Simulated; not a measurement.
# C4N: from a guess to a relaxed structure

The task: take a trial cell of C4N to zero force and stress.

Method: DFT PBE, scalar-relativistic, plane waves, PAW.

### Step 1. The system as given

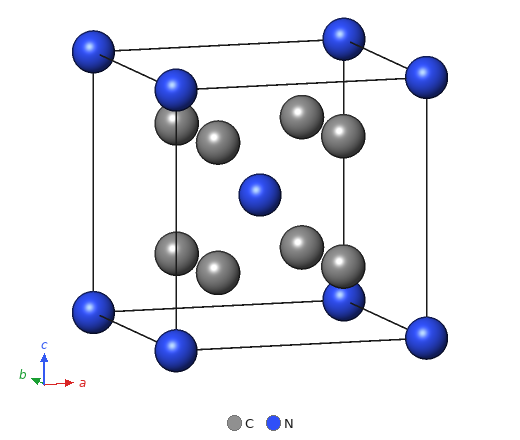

Start, viewed slightly off an axis; carbon grey, nitrogen blue. Atoms on the faces are drawn again on the opposite ones. The cell drawn here is the conventional one.

As a file:

```cif
data_structure
_symmetry_space_group_name_H-M 'P 1'
_symmetry_Int_Tables_number 1
_cell_length_a 4.2759
_cell_length_b 4.2759
_cell_length_c 4.2759
_cell_angle_alpha 109.471
_cell_angle_beta 109.471
_cell_angle_gamma 109.471
_cell_volume 60.18
loop_
_atom_site_label
_atom_site_type_symbol
_atom_site_fract_x
_atom_site_fract_y
_atom_site_fract_z
_atom_site_occupancy
C1 C 0.00000 0.00000 0.50000 1
C2 C 0.00000 0.50000 0.00000 1
C3 C 0.50000 0.00000 0.00000 1
C4 C 0.50000 0.50000 0.50000 1
N1 N 0.00000 0.00000 0.00000 1
```

Recipe of the guess: species swapped into a database cell of MnGa4 (Im-3m, No. 229), with N on the Mn sites and C on the Ga sites. The dimensions are guesses.

### Step 2. A first look at the guess

Input file input.yaml:

```yaml
crystal:
  lattice:
    - [-2.46866441, 2.46866441, 2.46866441]
    - [2.46866441, -2.46866441, 2.46866441]
    - [2.46866441, 2.46866441, -2.46866441]
  atoms:
    - { symbol: C, position: [0.0, 0.0, 0.5] }
    - { symbol: C, position: [0.0, 0.5, 0.0] }
    - { symbol: C, position: [0.5, 0.0, 0.0] }
    - { symbol: C, position: [0.5, 0.5, 0.5] }
    - { symbol: "N", position: [0.0, 0.0, 0.0] }
basis:
  ecutwfc: 420
kpoints:
  mp_grid: { grid: [6, 6, 6] }
hamiltonian:
  xc: pbe
scf:
  occupations: { method: gaussian, width: 0.1 }
  lower_state_search: "off"
output:
  forces: true
  stress: true
  eigenvalues: true
```

On the command line:

```bash
dft run input.yaml --threads 1 --pin off --max-ram 2560MiB --backend cpu --events-out ev --progress --plain --runs-dir out
```

The log of the run, cut to the lines that bear on the results:

```text
[...]
SCF converged after 6 iterations
Free energy (F): -1363.990894 eV
[...]
E sigma→0 (E₀):  -1363.981130 eV
Entropy (-TS):   -0.019528 eV (-3.906 meV/atom)
Fermi energy:    3.372549 eV
[...]
--- Forces (eV/Å), atoms counted from 1 ---
  atom   1  C      0.00000000    -0.00000000    -0.00000000
  atom   2  C      0.00000000    -0.00000000    -0.00000000
  atom   3  C      0.00000000    -0.00000000    -0.00000000
  atom   4  C      0.00000000     0.00000000     0.00000000
  atom   5  N     -0.00000000     0.00000000     0.00000000
[...]
--- Stress (GPa, compression-positive) ---
      -27.725760       0.000000       0.000000
        0.000000     -27.725760       0.000000
       -0.000000       0.000000     -27.725760
  P = ⅓ Tr σ = -27.7258 GPa (-277.258 kbar)
--- Band table (eV; the first three rows and the last of 16) ---
  k-point 0: bands = ["-12.1899", "-5.1362", "-3.3839", "-3.3839", "-3.3839", "-1.9840", "-1.9840", "-1.9840", "1.4610", "1.4610", "1.4610", "5.8078", "5.8078", "5.8078", "8.2195", "8.5378"]
[...]
```

Run time: 0.73 s. Hardware: 1 thread of Intel Xeon Platinum 8488C (Sapphire Rapids), shared host; peak memory 0.35 GiB.

Read-out: pressure -27.7 GPa, largest force 0.00 eV/Å, gap on this mesh none (metal). A guess like this is first relaxed loosely on the coarse mesh.

### Step 3. Spin check on a coarse mesh

Input file input.yaml:

```yaml
crystal:
  lattice:
    - [-2.46866441, 2.46866441, 2.46866441]
    - [2.46866441, -2.46866441, 2.46866441]
    - [2.46866441, 2.46866441, -2.46866441]
  atoms:
    - { symbol: C, position: [0.0, 0.0, 0.5], spin: 1.0 }
    - { symbol: C, position: [0.0, 0.5, 0.0], spin: 1.0 }
    - { symbol: C, position: [0.5, 0.0, 0.0], spin: 1.0 }
    - { symbol: C, position: [0.5, 0.5, 0.5], spin: 1.0 }
    - { symbol: "N", position: [0.0, 0.0, 0.0], spin: 1.0 }
basis:
  ecutwfc: 420
kpoints:
  mp_grid: { grid: [6, 6, 6] }
hamiltonian:
  xc: pbe
scf:
  occupations: { method: gaussian, width: 0.1 }
  lower_state_search: "off"
output:
  forces: true
  stress: true
  eigenvalues: true
  populations: true
magnetization:
  spin_polarized: true
```

On the command line:

```bash
dft run input.yaml --threads 1 --pin off --max-ram 2560MiB --backend cpu --events-out ev --progress --plain --runs-dir out
```

The log of the run, cut to the lines that bear on the results:

```text
[...]
SCF converged after 20 iterations
Magnetization: 0.0000 μB (10.5000 up, 10.5000 down)
Absolute magnetization: 0.0000 μB (∫|ρ↑−ρ↓|, with the PAW one-centre terms)
Spin contamination: 0.0000 ħ² per cell (⟨S²⟩ above its minimum at these occupations)
[...]
  k-point 0 ↑: bands = ["-12.1899", "-5.1362", "-3.3838", "-3.3838", "-3.3838", "-1.9840", "-1.9840", "-1.9840", "1.4610", "1.4610", "1.4610", "5.8078", "5.8078", "5.8078", "8.2195", "8.5378", "8.5378", "9.0724"]
[...]
--- Löwdin populations: 5 sites ---
  site symbol       q [e]    m [muB]
     0      C      3.9711     0.0000
     1      C      3.9711     0.0000
     2      C      3.9711     0.0000
     3      C      3.9711     0.0000
     4      N      5.0594     0.0000
  spilling = 0.002669 (of n_electrons = 21.000000)
```

It took 2.7 s on 1 thread of Intel Xeon Platinum 8488C (Sapphire Rapids), shared host; peak memory 0.36 GiB.

By site:

```csv
atom,Löwdin electrons
C1,3.97
C2,3.97
C3,3.97
C4,3.97
N5,5.06
```

The same cell is solved with trial moments on C and N. The largest site moment that stays is 0.00 μB and the cell's total 0.00 μB. The workflow keeps spin only above 0.25 μB on a site, so the next run goes without spin.

(Part 1 of 4 ends here.)
